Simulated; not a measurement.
# Iodine, solid I2 (Cmce) under LDA: structure, energy and stiffness, part 2 of 2

Aim: take iodine in the solid I2 (Cmce) structure, relax it, solve it on a dense k-mesh, switch on spin-orbit coupling, then scale the cell to 7 volumes from 88 to 112 % of the relaxed one and try a fit of the equation of state. The k-meshes are 5×5×2 for the relaxation; 8×8×3 for the dense run; 6×6×3 for spin-orbit coupling; 8×8×3 for the volumes. It starts from a measured cell (COD).

DFT, LDA (PW92), plane waves (420 eV) with PAW, scalar-relativistic.

## Step 5: At 88 % of the relaxed volume

Input file input.yaml:

```yaml
crystal:
  lattice:
    - [3.4389529474, -2.0519878753, 0.0]
    - [3.4389529474, 2.0519878753, 0.0]
    - [0.0, 0.0, 9.2256039528]
  atoms:
    - { symbol: I, position: [0.825426504, 0.174573496, 0.1231842588] }
    - { symbol: I, position: [0.674573496, 0.325426504, 0.6231842588] }
    - { symbol: I, position: [0.174573496, 0.825426504, 0.8768157412] }
    - { symbol: I, position: [0.325426504, 0.674573496, 0.3768157412] }
hamiltonian:
  xc: lda
  pseudopotentials:
    kind: paw
    paw:
      I: "pseudopotentials/I.paw"
basis:
  ecutwfc: 420
  fft_grid_basis: typed
kpoints:
  mp_grid: { grid: [8, 8, 3], shift: [0, 0, 0] }
magnetization:
  spin_polarized: false
scf:
  occupations: { method: fermi_dirac, width: 0.05 }
output:
  stress: true
```

The log of the run (excerpt; [...] marks lines left out):

```text
Warning: <dir> the record states the generating functional pbe (its physics header spells it `PBE`), which answers neither for hamiltonian.xc's functional nor for the lda family's — results may be inconsistent (PPs are generated against a specific XC)
Warning: RAYON_NUM_THREADS=4 ignored (pool sized by the plan → 4); use --threads N
[...]
Pseudopotentials: kind: paw
Pseudopotential: I, paw, valence charge 17, recommended cutoff 420 eV (normal), <dir>
Functional definition: SPW92
[...]
Crystal: 4 atoms, lattice volume = 130.204 Å³
Basis set: ecut = 420 eV, 2563 PW (Γ)
Bands: 39, of which v1, the nominal top of the filled ones, is band 34 counted from 1 (33 counted from 0)
Symmetry: 8 space group operations
Space group: Cmce (ITA 64), of the structure as read, at distance tolerance 5.1e-5 Å
k-points: 42 of 192
[...]
SCF iter   1: F=—  HF=-29423.148200 eV  |F-HF|=—  |Δ(HF+E_count)|=         —  Δρ=5.00e-3  dr2=1.09e-2  ethr=1.77e-3  ⟨swp⟩=9.8  Hψ=7747  notcnv=0
[...]
SCF iter   6: F=-29423.147386 eV  HF=-29423.147386 eV  |F-HF|=4.08e-8  |Δ(HF+E_count)|=   1.59e-7  Δρ=4.89e-6  dr2=5.76e-8  ethr=1.47e-10  ⟨swp⟩=5.4  Hψ=6695  notcnv=0
[...]
SCF converged after 6 iterations
Free energy (F): -29423.147386 eV
[...]
E sigma→0 (E₀):  -29423.147376 eV
Entropy (-TS):   -0.000019 eV (-0.005 meV/atom)
Fermi energy:    8.976802 eV
[...]
--- Stress (GPa, compression-positive) ---
        1.387287       0.000000       0.000000
        0.000000       6.490967       0.000000
        0.000000       0.000000      10.105930
  P = ⅓ Tr σ = 5.9947 GPa (59.947 kbar)
```

It took 4.8 s on 4 threads of an Arm CPU, shared host; peak memory 0.54 GiB.

## Step 6: At 92 % of the relaxed volume

Edit input.yaml of step 5 so:

```diff
@@ -2,5 +2,5 @@
   lattice:
-    - [3.4389529474, -2.0519878753, 0.0]
-    - [3.4389529474, 2.0519878753, 0.0]
-    - [0.0, 0.0, 9.2256039528]
+    - [3.4902881717, -2.082619076, 0.0]
+    - [3.4902881717, 2.082619076, 0.0]
+    - [0.0, 0.0, 9.3633198376]
   atoms:
```

The log of the run (excerpt; [...] marks lines left out):

```text
Warning: <dir> the record states the generating functional pbe (its physics header spells it `PBE`), which answers neither for hamiltonian.xc's functional nor for the lda family's — results may be inconsistent (PPs are generated against a specific XC)
Warning: RAYON_NUM_THREADS=4 ignored (pool sized by the plan → 4); use --threads N
[...]
Pseudopotentials: kind: paw
Pseudopotential: I, paw, valence charge 17, recommended cutoff 420 eV (normal), <dir>
Functional definition: SPW92
[...]
Crystal: 4 atoms, lattice volume = 136.123 Å³
Basis set: ecut = 420 eV, 2615 PW (Γ)
Bands: 39, of which v1, the nominal top of the filled ones, is band 34 counted from 1 (33 counted from 0)
Symmetry: 8 space group operations
Space group: Cmce (ITA 64), of the structure as read, at distance tolerance 5.1e-5 Å
k-points: 42 of 192
[...]
SCF iter   1: F=—  HF=-29423.321419 eV  |F-HF|=—  |Δ(HF+E_count)|=         —  Δρ=4.81e-3  dr2=1.05e-2  ethr=1.77e-3  ⟨swp⟩=9.8  Hψ=7693  notcnv=0
[...]
SCF iter   6: F=-29423.320688 eV  HF=-29423.320688 eV  |F-HF|=4.93e-8  |Δ(HF+E_count)|=   1.30e-7  Δρ=5.19e-6  dr2=6.80e-8  ethr=1.47e-10  ⟨swp⟩=4.0  Hψ=7074  notcnv=0
[...]
SCF converged after 6 iterations
Free energy (F): -29423.320688 eV
[...]
E sigma→0 (E₀):  -29423.320673 eV
Entropy (-TS):   -0.000030 eV (-0.007 meV/atom)
Fermi energy:    8.213503 eV
[...]
--- Stress (GPa, compression-positive) ---
        0.787538       0.000000       0.000000
        0.000000       3.827125       0.000000
        0.000000       0.000000       5.846964
  P = ⅓ Tr σ = 3.4872 GPa (34.872 kbar)
```

It took 5.6 s on 4 threads of an Arm CPU, shared host; peak memory 0.55 GiB.

## Step 7: At 96 % of the relaxed volume

Edit input.yaml of step 6 so:

```diff
@@ -2,5 +2,5 @@
   lattice:
-    - [3.4902881717, -2.082619076, 0.0]
-    - [3.4902881717, 2.082619076, 0.0]
-    - [0.0, 0.0, 9.3633198376]
+    - [3.5401561687, -2.1123747972, 0.0]
+    - [3.5401561687, 2.1123747972, 0.0]
+    - [0.0, 0.0, 9.497099624]
   atoms:
```

The log of the run (excerpt; [...] marks lines left out):

```text
Warning: <dir> the record states the generating functional pbe (its physics header spells it `PBE`), which answers neither for hamiltonian.xc's functional nor for the lda family's — results may be inconsistent (PPs are generated against a specific XC)
Warning: RAYON_NUM_THREADS=4 ignored (pool sized by the plan → 4); use --threads N
[...]
Pseudopotentials: kind: paw
Pseudopotential: I, paw, valence charge 17, recommended cutoff 420 eV (normal), <dir>
Functional definition: SPW92
[...]
Crystal: 4 atoms, lattice volume = 142.041 Å³
Basis set: ecut = 420 eV, 2747 PW (Γ)
Bands: 39, of which v1, the nominal top of the filled ones, is band 34 counted from 1 (33 counted from 0)
Symmetry: 8 space group operations
Space group: Cmce (ITA 64), of the structure as read, at distance tolerance 5.2e-5 Å
k-points: 42 of 192
[...]
SCF iter   1: F=—  HF=-29423.412417 eV  |F-HF|=—  |Δ(HF+E_count)|=         —  Δρ=4.60e-3  dr2=1.00e-2  ethr=1.77e-3  ⟨swp⟩=9.7  Hψ=7851  notcnv=0
[...]
SCF iter   6: F=-29423.411588 eV  HF=-29423.411588 eV  |F-HF|=4.70e-8  |Δ(HF+E_count)|=   1.49e-7  Δρ=5.23e-6  dr2=6.77e-8  ethr=1.47e-10  ⟨swp⟩=4.0  Hψ=7156  notcnv=0
[...]
SCF converged after 6 iterations
Free energy (F): -29423.411588 eV
[...]
E sigma→0 (E₀):  -29423.411565 eV
Entropy (-TS):   -0.000047 eV (-0.012 meV/atom)
Fermi energy:    7.513130 eV
[...]
--- Stress (GPa, compression-positive) ---
        0.327639       0.000000       0.000000
        0.000000       1.728632       0.000000
        0.000000       0.000000       2.480889
  P = ⅓ Tr σ = 1.5124 GPa (15.124 kbar)
```

It took 6.3 s on 4 threads of an Arm CPU, shared host; peak memory 0.56 GiB.

## Step 8: At 100 % of the relaxed volume

Edit input.yaml of step 7 so:

```diff
@@ -2,5 +2,5 @@
   lattice:
-    - [3.5401561687, -2.1123747972, 0.0]
-    - [3.5401561687, 2.1123747972, 0.0]
-    - [0.0, 0.0, 9.497099624]
+    - [3.5886574856, -2.1413150345, 0.0]
+    - [3.5886574856, 2.1413150345, 0.0]
+    - [0.0, 0.0, 9.6272130475]
   atoms:
```

The log of the run (excerpt; [...] marks lines left out):

```text
Warning: <dir> the record states the generating functional pbe (its physics header spells it `PBE`), which answers neither for hamiltonian.xc's functional nor for the lda family's — results may be inconsistent (PPs are generated against a specific XC)
Warning: RAYON_NUM_THREADS=4 ignored (pool sized by the plan → 4); use --threads N
[...]
Pseudopotentials: kind: paw
Pseudopotential: I, paw, valence charge 17, recommended cutoff 420 eV (normal), <dir>
Functional definition: SPW92
[...]
Crystal: 4 atoms, lattice volume = 147.960 Å³
Basis set: ecut = 420 eV, 2865 PW (Γ)
Bands: 39, of which v1, the nominal top of the filled ones, is band 34 counted from 1 (33 counted from 0)
Symmetry: 8 space group operations
Space group: Cmce (ITA 64), of the structure as read, at distance tolerance 5.3e-5 Å
k-points: 42 of 192
[...]
SCF iter   1: F=—  HF=-29423.438675 eV  |F-HF|=—  |Δ(HF+E_count)|=         —  Δρ=4.39e-3  dr2=9.54e-3  ethr=1.77e-3  ⟨swp⟩=9.7  Hψ=7868  notcnv=0
[...]
SCF iter   6: F=-29423.437607 eV  HF=-29423.437607 eV  |F-HF|=7.28e-8  |Δ(HF+E_count)|=   3.80e-8  Δρ=6.40e-6  dr2=9.49e-8  ethr=1.47e-10  ⟨swp⟩=4.0  Hψ=7213  notcnv=0
[...]
SCF converged after 6 iterations
Free energy (F): -29423.437607 eV
[...]
E sigma→0 (E₀):  -29423.437570 eV
Entropy (-TS):   -0.000074 eV (-0.019 meV/atom)
Fermi energy:    6.869173 eV
[...]
--- Stress (GPa, compression-positive) ---
       -0.023470       0.000000       0.000000
        0.000000       0.076027       0.000000
        0.000000       0.000000      -0.179069
  P = ⅓ Tr σ = -0.0422 GPa (-0.422 kbar)
```

Wall time 6.8 s (4 threads of an Arm CPU, shared host); peak memory 0.57 GiB.

## Step 9: At 104 % of the relaxed volume

Edit input.yaml of step 8 so:

```diff
@@ -2,5 +2,5 @@
   lattice:
-    - [3.5886574856, -2.1413150345, 0.0]
-    - [3.5886574856, 2.1413150345, 0.0]
-    - [0.0, 0.0, 9.6272130475]
+    - [3.6358820787, -2.1694934638, 0.0]
+    - [3.6358820787, 2.1694934638, 0.0]
+    - [0.0, 0.0, 9.7539014317]
   atoms:
```

The log of the run (excerpt; [...] marks lines left out):

```text
Warning: <dir> the record states the generating functional pbe (its physics header spells it `PBE`), which answers neither for hamiltonian.xc's functional nor for the lda family's — results may be inconsistent (PPs are generated against a specific XC)
Warning: RAYON_NUM_THREADS=4 ignored (pool sized by the plan → 4); use --threads N
[...]
Pseudopotentials: kind: paw
Pseudopotential: I, paw, valence charge 17, recommended cutoff 420 eV (normal), <dir>
Functional definition: SPW92
[...]
Crystal: 4 atoms, lattice volume = 153.878 Å³
Basis set: ecut = 420 eV, 3019 PW (Γ)
Bands: 39, of which v1, the nominal top of the filled ones, is band 34 counted from 1 (33 counted from 0)
Symmetry: 8 space group operations
Space group: Cmce (ITA 64), of the structure as read, at distance tolerance 5.4e-5 Å
k-points: 42 of 192
[...]
SCF iter   1: F=—  HF=-29423.413405 eV  |F-HF|=—  |Δ(HF+E_count)|=         —  Δρ=4.25e-3  dr2=9.35e-3  ethr=1.77e-3  ⟨swp⟩=9.5  Hψ=7869  notcnv=0
[...]
SCF iter   6: F=-29423.412589 eV  HF=-29423.412589 eV  |F-HF|=6.04e-8  |Δ(HF+E_count)|=   2.34e-8  Δρ=6.21e-6  dr2=8.82e-8  ethr=1.47e-10  ⟨swp⟩=4.0  Hψ=7237  notcnv=0
[...]
SCF converged after 6 iterations
Free energy (F): -29423.412589 eV
[...]
E sigma→0 (E₀):  -29423.412531 eV
Entropy (-TS):   -0.000116 eV (-0.029 meV/atom)
Fermi energy:    6.275538 eV
[...]
--- Stress (GPa, compression-positive) ---
       -0.289644       0.000000       0.000000
        0.000000      -1.223092       0.000000
        0.000000       0.000000      -2.277594
  P = ⅓ Tr σ = -1.2634 GPa (-12.634 kbar)
```

Wall time 6.9 s (4 threads of an Arm CPU, shared host); peak memory 0.58 GiB.

## Step 10: At 108 % of the relaxed volume

Edit input.yaml of step 9 so:

```diff
@@ -2,5 +2,5 @@
   lattice:
-    - [3.6358820787, -2.1694934638, 0.0]
-    - [3.6358820787, 2.1694934638, 0.0]
-    - [0.0, 0.0, 9.7539014317]
+    - [3.6819107888, -2.196958322, 0.0]
+    - [3.6819107888, 2.196958322, 0.0]
+    - [0.0, 0.0, 9.8773816469]
   atoms:
```

The log of the run (excerpt; [...] marks lines left out):

```text
Warning: <dir> the record states the generating functional pbe (its physics header spells it `PBE`), which answers neither for hamiltonian.xc's functional nor for the lda family's — results may be inconsistent (PPs are generated against a specific XC)
Warning: RAYON_NUM_THREADS=4 ignored (pool sized by the plan → 4); use --threads N
[...]
Pseudopotentials: kind: paw
Pseudopotential: I, paw, valence charge 17, recommended cutoff 420 eV (normal), <dir>
Functional definition: SPW92
[...]
Crystal: 4 atoms, lattice volume = 159.796 Å³
Basis set: ecut = 420 eV, 3131 PW (Γ)
Bands: 39, of which v1, the nominal top of the filled ones, is band 34 counted from 1 (33 counted from 0)
Symmetry: 8 space group operations
Space group: Cmce (ITA 64), of the structure as read, at distance tolerance 5.4e-5 Å
k-points: 42 of 192
[...]
SCF iter   1: F=—  HF=-29423.348944 eV  |F-HF|=—  |Δ(HF+E_count)|=         —  Δρ=4.11e-3  dr2=9.16e-3  ethr=1.77e-3  ⟨swp⟩=9.4  Hψ=7830  notcnv=0
[...]
SCF iter   6: F=-29423.347568 eV  HF=-29423.347568 eV  |F-HF|=4.41e-8  |Δ(HF+E_count)|=   5.08e-8  Δρ=5.52e-6  dr2=6.90e-8  ethr=1.47e-10  ⟨swp⟩=3.8  Hψ=6950  notcnv=0
[...]
SCF converged after 6 iterations
Free energy (F): -29423.347568 eV
[...]
E sigma→0 (E₀):  -29423.347480 eV
Entropy (-TS):   -0.000177 eV (-0.044 meV/atom)
Fermi energy:    5.726797 eV
[...]
--- Stress (GPa, compression-positive) ---
       -0.489268       0.000000      -0.000000
        0.000000      -2.240362      -0.000000
       -0.000000      -0.000000      -3.927126
  P = ⅓ Tr σ = -2.2189 GPa (-22.189 kbar)
```

It took 7.1 s on 4 threads of an Arm CPU, shared host; peak memory 0.58 GiB.

## Step 11: At 112 % of the relaxed volume

Edit input.yaml of step 10 so:

```diff
@@ -2,5 +2,5 @@
   lattice:
-    - [3.6819107888, -2.196958322, 0.0]
-    - [3.6819107888, 2.196958322, 0.0]
-    - [0.0, 0.0, 9.8773816469]
+    - [3.7268165655, -2.2237531374, 0.0]
+    - [3.7268165655, 2.2237531374, 0.0]
+    - [0.0, 0.0, 9.9978493933]
   atoms:
```

The log of the run (excerpt; [...] marks lines left out):

```text
Warning: <dir> the record states the generating functional pbe (its physics header spells it `PBE`), which answers neither for hamiltonian.xc's functional nor for the lda family's — results may be inconsistent (PPs are generated against a specific XC)
Warning: RAYON_NUM_THREADS=4 ignored (pool sized by the plan → 4); use --threads N
[...]
Pseudopotentials: kind: paw
Pseudopotential: I, paw, valence charge 17, recommended cutoff 420 eV (normal), <dir>
Functional definition: SPW92
[...]
Crystal: 4 atoms, lattice volume = 165.715 Å³
Basis set: ecut = 420 eV, 3247 PW (Γ)
Bands: 39, of which v1, the nominal top of the filled ones, is band 34 counted from 1 (33 counted from 0)
Symmetry: 8 space group operations
Space group: Cmce (ITA 64), of the structure as read, at distance tolerance 5.5e-5 Å
k-points: 42 of 192
[...]
SCF iter   1: F=—  HF=-29423.253450 eV  |F-HF|=—  |Δ(HF+E_count)|=         —  Δρ=3.95e-3  dr2=9.03e-3  ethr=1.77e-3  ⟨swp⟩=9.3  Hψ=7692  notcnv=0
[...]
SCF iter   7: F=-29423.251298 eV  HF=-29423.251298 eV  |F-HF|=6.92e-9  |Δ(HF+E_count)|=   2.20e-8  Δρ=2.00e-6  dr2=7.14e-9  ethr=1.47e-10  ⟨swp⟩=4.1  Hψ=5257  notcnv=0
[...]
SCF converged after 7 iterations
Free energy (F): -29423.251298 eV
[...]
E sigma→0 (E₀):  -29423.251166 eV
Entropy (-TS):   -0.000265 eV (-0.066 meV/atom)
Fermi energy:    5.218208 eV
[...]
--- Stress (GPa, compression-positive) ---
       -0.636662       0.000000       0.000000
        0.000000      -3.032160       0.000000
        0.000000       0.000000      -5.216616
  P = ⅓ Tr σ = -2.9618 GPa (-29.618 kbar)
```

It took 7.5 s on 4 threads of an Arm CPU, shared host; peak memory 0.59 GiB.

## Step 12: Fitting the volumes

The cell was scaled evenly, with its shape and the fractional positions fixed.

```tsv
V (Å³/atom)	E − E₀ (meV/atom)	P from the stress (GPa)	P from the fit (GPa)	gap on the mesh (eV)
32.551	72.5	5.99	6.01	0.81
34.031	29.2	3.49	3.49	0.74
35.510	6.5	1.51	1.51	0.68
36.990	0.0	-0.04	-0.04	0.62
38.469	6.2	-1.26	-1.26	0.57
39.949	22.5	-2.22	-2.22	0.53
41.429	46.6	-2.96	-2.97	0.49
```

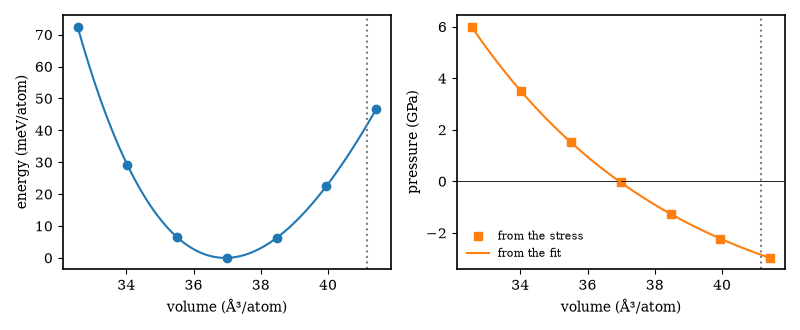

Energy and pressure against volume; the lines are the Birch-Murnaghan fit; the dotted line marks the measured volume.

A third-order Birch-Murnaghan fit gives V₀ = 36.945 Å³/atom, B₀ = 35 GPa and B₀′ = 5.0; it misses no point by more than 0.02 meV/atom.

## Step 13: Summary of results

The summary covers parts 1 to 2.

| quantity | value |
| --- | --- |
| space group (spins left aside) | Cmce (No. 64) |
| conventional cell | a = 7.177 Å, b = 4.283 Å, c = 9.627 Å |
| volume | 36.990 Å³/atom |
| shortest distance | 2.804 Å |
| against the measured volume | -10.1 % (41.149 Å³/atom) |
| gap on the mesh | 0.62 eV |
| gap with spin-orbit coupling, on another mesh | 0.60 eV |
| V₀, B₀, B₀′ | 36.945 Å³/atom, 35 GPa, 5.0 |

Against experiment, LDA misses the volume by -10.1 %. It has a gap of 0.62 eV on the mesh. Band edges may lie between mesh points, so the true gap at this level can be smaller. With spin-orbit coupling the gap goes from 0.62 to 0.60 eV; the two meshes hold different k-points, and a band edge that one misses the other may hit, so the change says little about spin-orbit coupling. Totals with and without spin-orbit coupling (-2.9 eV/atom apart) can't be read as binding, since the two-component data shift the zero of energy. The fitted modulus is 35 GPa; even scaling stretches the bonds with the cell, so it lies well above the modulus that a cell free to change shape would show.
